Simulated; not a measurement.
Ni$_{2}$H: geometry relaxation (part 1 of 2)

System: Ni$_{2}$H (P-3m1, 3 atoms in the cell).
Method: DFT LDA, scalar-relativistic, plane waves, PAW, no spin polarisation.

The structure derives from an entry of the Crystallography Open Database. Figures and captions count atoms from 1; the log counts them from 0 in places.

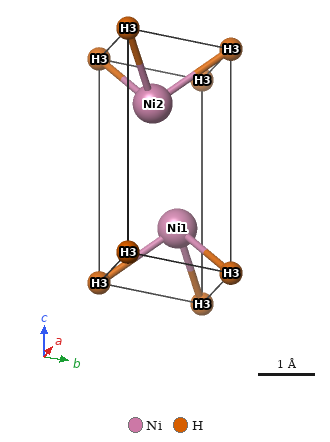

Fig. 1: The structure as given in the input (ball-and-stick view of the cell of the calculation, seen at an oblique angle; atoms are numbered from 1 in the order of the input). An atom can appear more than once, as a periodic image. Near neighbours in the periodic cell (some may lie outside the picture): Ni has 3 H at 1.79 Å; H has 6 Ni at 1.79 Å.

Input:
```yaml
crystal:
  lattice:
    - [2.4853479742, 0.0, 0.0]
    - [-1.2426739871, 2.1523744829, 0.0]
    - [0.0, 0.0, 4.1219693877]
  atoms:
    - { symbol: Ni, position: [0.3333333333, 0.6666666667, 0.259830918] }
    - { symbol: Ni, position: [0.6666666667, 0.3333333333, 0.740169082] }
    - { symbol: H, position: [0.0, 0.0, 0.0] }
basis:
  ecutwfc: 420
kpoints:
  mp_grid: { grid: [18, 18, 10] }
hamiltonian:
  xc: lda
scf:
  occupations: { method: gaussian, width: 0.1 }
output:
  forces: true
  stress: true
  eigenvalues: true
  write_density: true
  write_potential: true
  elf: true
  volumetric_format: npy
relax:
  adjacent_minimum: "off"
  f_tol: 0.005
  max_steps: 80
  cell: { stress_tol: 0.05 }
```

Machine: 1 thread of Arm Neoverse V2, 24 GiB of memory available, shared host.

Run as:
```bash
dft run input.yaml --threads 1 --pin off --max-ram 3072MiB --backend cpu --events-out ev --progress --plain --runs-dir out
```

The program's output:
```
Engine: dft, aarch64-unknown-linux-gnu
Pseudopotentials: kind: paw
Pseudopotential: Ni, paw, valence charge 18, recommended cutoff 420 eV (normal), Ni.paw
Pseudopotential: H, paw, valence charge 1, recommended cutoff 420 eV (normal), H.paw
Functional definition: SPW92
  exchange = slater_x
  correlation = pw_c
Crystal: 3 atoms, lattice volume = 22.050 Å³
Basis set: ecut = 420 eV, 403 PW (Γ)
Bands: 23, of which v1, the nominal top of the filled ones, is band 19 counted from 1 (18 counted from 0)
Symmetry: 12 space group operations
Space group: P-3m1 (ITA 164), of the structure as read, at distance tolerance 2.8e-5 Å
k-points: 330 of 3240
Non-local potential: Ni, projectors of the file, l = 0: 3, l = 1: 2, l = 2: 3, l = 3: 1
Non-local potential: H, projectors of the file, l = 0: 2, l = 1: 1
PAW form: soft (Blöchl's): semilocal exchange-correlation on the pseudo side does not see the compensation charge
PAW frozen core: Ni, regenerated for the run's functional, and the local potential with it (the file was generated under x = pbe(κ = 0.804, μ = 0.2195149727645171), c = pbe(β = 0.06672455060314922))
PAW one-centre angular grid: Ni, 590 points (default); XC on 64 Gauss nodes
PAW one-centre angular grid: H, 110 points (default); XC on 64 Gauss nodes
Initial density: superposition of atomic densities (neutral atoms: chi_scale 0, normalization atom), corrected by the library's trained network
Initial wavefunctions: pseudopotential atomic-orbital guess
Functional: x = slater, c = lda
SCF iter   1: F=—  HF=-11562.630671 eV  |F-HF|=—  |Δ(HF+E_count)|=         —  Δρ=2.74e-2  dr2=6.95e-2  ethr=1.77e-3  ⟨swp⟩=4.8  Hψ=27760  notcnv=0
preconditioner: auto → none  [metal: Δε(μ)=0.003 eV  Ē_g=9.703 eV  σ=0.100 eV  W_gap=0.02  n_scr=8 (ndim 8)  ℏωp=36.2 eV  f_vac=0.000  D(μ)=4.20/eV (n_scr^D=72)  sad-step TF]
SCF iter   2: F=—  HF=-11562.615744 eV  |F-HF|=—  |Δ(HF+E_count)|=   1.49e-2  Δρ=9.21e-3  dr2=8.27e-3  ethr=1.88e-4  ⟨swp⟩=3.0  Hψ=15652  notcnv=0  defer=93
SCF iter   3: F=—  HF=-11562.613693 eV  |F-HF|=—  |Δ(HF+E_count)|=   2.05e-3  Δρ=1.73e-3  dr2=4.34e-4  ethr=2.23e-5  ⟨swp⟩=2.5  Hψ=11144  notcnv=0  defer=93
SCF iter   4: F=—  HF=-11562.613564 eV  |F-HF|=—  |Δ(HF+E_count)|=   1.29e-4  Δρ=5.46e-4  dr2=1.70e-4  ethr=1.17e-6  ⟨swp⟩=2.0  Hψ=10991  notcnv=0  defer=93
SCF iter   5: F=—  HF=-11562.613510 eV  |F-HF|=—  |Δ(HF+E_count)|=   5.33e-5  Δρ=1.13e-4  dr2=1.65e-6  ethr=4.60e-7  ⟨swp⟩=2.0  Hψ=10572  notcnv=0  defer=93
SCF iter   6: F=—  HF=-11562.613513 eV  |F-HF|=—  |Δ(HF+E_count)|=   2.93e-6  Δρ=5.57e-5  dr2=1.72e-7  ethr=4.46e-9  ⟨swp⟩=2.3  Hψ=11965  notcnv=0  defer=93
SCF iter   7: F=-11562.613513 eV  HF=-11562.613513 eV  |F-HF|=1.52e-9  |Δ(HF+E_count)|=   7.01e-8  Δρ=4.13e-6  dr2=1.52e-9  ethr=2.70e-10  ⟨swp⟩=9.8  Hψ=53129  notcnv=0
SCF 1 converged in 7 iterations: F = -11562.613513 eV  dr2 = 1.52e-9
  greatest PAW one-centre occupation: 1.002 electrons in one spin orbital (limit 2), on the Ni atom at site 1 (counted from 0), in its partial waves of l = 1
relax step   1: F+E_penalty+E_count = -11562.61351328 eV  Δ(F+E_penalty+E_count) = +0.000e0 eV  max|allowed force component| = 2.047e-2 eV/Å  Δτ_max = 0.0000 Å  P = -0.062 GPa  Ω = 22.050 Å³  (7 SCF iters, dr2 threshold 1.00e-7 eV, accepted)
Crystal: 3 atoms, lattice volume = 22.047 Å³
Initial density: handed on by an earlier stage of this run
Initial wavefunctions: those handed on with the density
iter 1 solved again at ethr=1.48e-8 eV; its pass at ethr=3.10e-3 eV (dr2=5.46e-6 eV) is discarded
SCF iter   1: F=—  HF=-11562.613539 eV  |F-HF|=—  |Δ(HF+E_count)|=         —  Δρ=9.92e-5  dr2=5.31e-6  ethr=1.48e-8  ⟨swp⟩=2.0  Hψ=34444  notcnv=0
preconditioner: auto → none  [metal: Δε(μ)=0.006 eV  Ē_g=9.745 eV  σ=0.100 eV  W_gap=0.03  n_scr=8 (ndim 8)  ℏωp=36.2 eV  f_vac=0.000  D(μ)=4.06/eV (n_scr^D=66)]
SCF iter   2: F=—  HF=-11562.613537 eV  |F-HF|=—  |Δ(HF+E_count)|=   1.51e-6  Δρ=4.57e-5  dr2=5.40e-7  ethr=1.44e-8  ⟨swp⟩=2.0  Hψ=10935  notcnv=0
iter 3 did not close the SCF: its close was put off for the readings that it lacked (scf_convergence_deferred on its scf_iter line)
SCF iter   3: F=-11562.613537 eV  HF=-11562.613537 eV  |F-HF|=1.53e-8  |Δ(HF+E_count)|=   1.55e-7  Δρ=1.88e-5  dr2=2.85e-8  ethr=1.46e-9  ⟨swp⟩=2.0  Hψ=10676  notcnv=0
iter 4 did not close the SCF: its close was put off for the readings that it lacked (scf_convergence_deferred on its scf_iter line)
SCF iter   4: F=-11562.613537 eV  HF=-11562.613537 eV  |F-HF|=1.24e-9  |Δ(HF+E_count)|=   8.63e-9  Δρ=4.36e-6  dr2=1.62e-9  ethr=7.71e-11  ⟨swp⟩=2.1  Hψ=10713  notcnv=0
iter 5 did not close the SCF: its close was put off for the readings that it lacked (scf_convergence_deferred on its scf_iter line)
SCF iter   5: F=-11562.613537 eV  HF=-11562.613537 eV  |F-HF|=5.46e-12  |Δ(HF+E_count)|=  2.53e-10  Δρ=6.32e-7  dr2=2.62e-11  ethr=4.39e-12  ⟨swp⟩=2.2  Hψ=11341  notcnv=0
SCF iter   6: F=-11562.613537 eV  HF=-11562.613537 eV  |F-HF|=1.82e-12  |Δ(HF+E_count)|=    0.00e0  Δρ=1.67e-7  dr2=1.28e-12  ethr=1.00e-12  ⟨swp⟩=4.8  Hψ=36257  notcnv=0
SCF 2 converged in 6 iterations: F = -11562.613537 eV  dr2 = 1.28e-12
relax step   2: F+E_penalty+E_count = -11562.61353723 eV  Δ(F+E_penalty+E_count) = -2.394e-5 eV  max|allowed force component| = 1.337e-2 eV/Å  Δτ_max = 0.0004 Å  P = -0.026 GPa  Ω = 22.047 Å³  energy of the carried Pulay correction = +3.691e-6 eV  (6 SCF iters, dr2 threshold 1.10e-7 eV, accepted)
Crystal: 3 atoms, lattice volume = 22.048 Å³
iter 1 solved again at ethr=6.02e-8 eV; its pass at ethr=3.10e-3 eV (dr2=2.23e-5 eV) is discarded
SCF iter   1: F=—  HF=-11562.613558 eV  |F-HF|=—  |Δ(HF+E_count)|=         —  Δρ=2.04e-4  dr2=2.19e-5  ethr=6.02e-8  ⟨swp⟩=2.1  Hψ=34531  notcnv=0
preconditioner: auto → none  [metal: Δε(μ)=0.005 eV  Ē_g=9.745 eV  σ=0.100 eV  W_gap=0.03  n_scr=8 (ndim 8)  ℏωp=36.2 eV  f_vac=0.000  D(μ)=4.06/eV (n_scr^D=66)]
SCF iter   2: F=—  HF=-11562.613552 eV  |F-HF|=—  |Δ(HF+E_count)|=   6.27e-6  Δρ=9.13e-5  dr2=2.31e-6  ethr=5.92e-8  ⟨swp⟩=2.0  Hψ=10950  notcnv=0
SCF iter   3: F=—  HF=-11562.613551 eV  |F-HF|=—  |Δ(HF+E_count)|=   6.85e-7  Δρ=3.79e-5  dr2=9.21e-8  ethr=6.23e-9  ⟨swp⟩=2.0  Hψ=10617  notcnv=0
iter 4 did not close the SCF: its close was put off for the readings that it lacked (scf_convergence_deferred on its scf_iter line)
SCF iter   4: F=-11562.613551 eV  HF=-11562.613551 eV  |F-HF|=3.40e-9  |Δ(HF+E_count)|=   2.78e-8  Δρ=7.22e-6  dr2=4.06e-9  ethr=2.49e-10  ⟨swp⟩=2.3  Hψ=11478  notcnv=0
iter 5 did not close the SCF: its close was put off for the readings that it lacked (scf_convergence_deferred on its scf_iter line)
SCF iter   5: F=-11562.613551 eV  HF=-11562.613551 eV  |F-HF|=1.27e-11  |Δ(HF+E_count)|=  5.89e-10  Δρ=1.19e-6  dr2=8.55e-11  ethr=1.10e-11  ⟨swp⟩=2.1  Hψ=11061  notcnv=0
SCF iter   6: F=-11562.613551 eV  HF=-11562.613551 eV  |F-HF|=3.64e-12  |Δ(HF+E_count)|=  1.82e-12  Δρ=2.72e-7  dr2=4.12e-12  ethr=1.00e-12  ⟨swp⟩=5.1  Hψ=38083  notcnv=0
SCF 3 converged in 6 iterations: F = -11562.613551 eV  dr2 = 4.12e-12
relax step   3: F+E_penalty+E_count = -11562.61355126 eV  Δ(F+E_penalty+E_count) = -1.403e-5 eV  max|allowed force component| = 8.259e-4 eV/Å  Δτ_max = 0.0008 Å  P = -0.034 GPa  Ω = 22.048 Å³  energy of the carried Pulay correction = +1.992e-6 eV  (6 SCF iters, accepted)
Initial wavefunctions: pseudopotential atomic-orbital guess (no wavefunctions were taken with the density)
iter 1 solved again at ethr=6.25e-9 eV; its pass at ethr=3.10e-3 eV (dr2=2.31e-6 eV) is discarded
SCF iter   1: F=—  HF=-11562.613548 eV  |F-HF|=—  |Δ(HF+E_count)|=         —  Δρ=3.25e-6  dr2=3.19e-10  ethr=6.25e-9  ⟨swp⟩=3.8  Hψ=51817  notcnv=0
preconditioner: auto → none  [metal: Δε(μ)=0.005 eV  Ē_g=9.746 eV  σ=0.100 eV  W_gap=0.03  n_scr=8 (ndim 8)  ℏωp=36.2 eV  f_vac=0.000  D(μ)=4.06/eV (n_scr^D=66)]
SCF iter   2: F=—  HF=-11562.613548 eV  |F-HF|=—  |Δ(HF+E_count)|=   1.92e-8  Δρ=1.40e-6  dr2=5.25e-11  ethr=1.00e-12  ⟨swp⟩=3.0  Hψ=16995  notcnv=0
iter 3 did not close the SCF: its close was put off for the readings that it lacked (scf_convergence_deferred on its scf_iter line)
SCF iter   3: F=-11562.613548 eV  HF=-11562.613548 eV  |F-HF|=1.46e-11  |Δ(HF+E_count)|=  7.28e-11  Δρ=5.12e-7  dr2=2.09e-11  ethr=1.00e-12  ⟨swp⟩=1.0  Hψ=7590  notcnv=0
iter 4 did not close the SCF: its close was put off for the readings that it lacked (scf_convergence_deferred on its scf_iter line)
SCF iter   4: F=-11562.613548 eV  HF=-11562.613548 eV  |F-HF|=3.64e-12  |Δ(HF+E_count)|=  1.82e-12  Δρ=1.01e-7  dr2=9.32e-13  ethr=1.00e-12  ⟨swp⟩=1.0  Hψ=7590  notcnv=0
iter 5 did not close the SCF: its close was put off for the readings that it lacked (scf_convergence_deferred on its scf_iter line)
SCF iter   5: F=-11562.613548 eV  HF=-11562.613548 eV  |F-HF|=0.00e0  |Δ(HF+E_count)|=  1.82e-12  Δρ=3.60e-8  dr2=1.43e-13  ethr=1.00e-12  ⟨swp⟩=1.0  Hψ=7590  notcnv=0
iter 6 did not close the SCF: its close was put off for the readings that it lacked (scf_convergence_deferred on its scf_iter line)
SCF iter   6: F=-11562.613548 eV  HF=-11562.613548 eV  |F-HF|=0.00e0  |Δ(HF+E_count)|=    0.00e0  Δρ=7.00e-9  dr2=4.61e-15  ethr=1.00e-12  ⟨swp⟩=1.0  Hψ=7590  notcnv=0
SCF iter   7: F=-11562.613548 eV  HF=-11562.613548 eV  |F-HF|=1.82e-12  |Δ(HF+E_count)|=    0.00e0  Δρ=7.79e-10  dr2=3.73e-17  ethr=1.00e-12  ⟨swp⟩=3.0  Hψ=26376  notcnv=0
SCF 4 converged in 7 iterations: F = -11562.613548 eV  dr2 = 3.73e-17
relax step   4: F+E_penalty+E_count = -11562.61354837 eV  Δ(F+E_penalty+E_count) = +2.895e-6 eV  max|allowed force component| = 8.294e-4 eV/Å  Δτ_max = 0.0000 Å  P = -0.034 GPa  Ω = 22.048 Å³  stress off target by 3.52e-2 GPa  SCF on the basis re-selected at this cell (its energy is not comparable with the rows above)  (7 SCF iters)
```

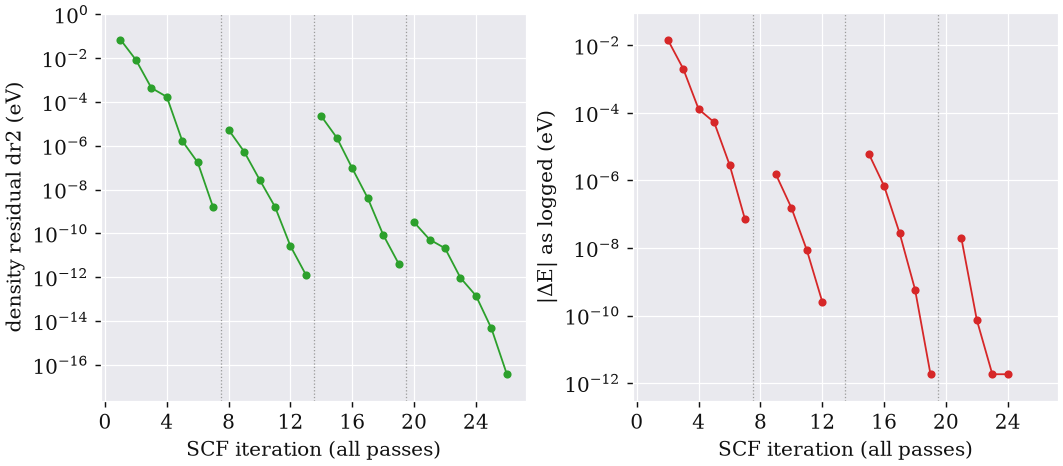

Fig. 2: Convergence of the self-consistent field: density residual dr2 and size of the energy change against the SCF iteration. The dotted lines part the SCF passes of the relaxation: geometry steps, rejected trials and re-solves on a re-selected basis. The passes take 7, 6, 6 and 7 iterations.
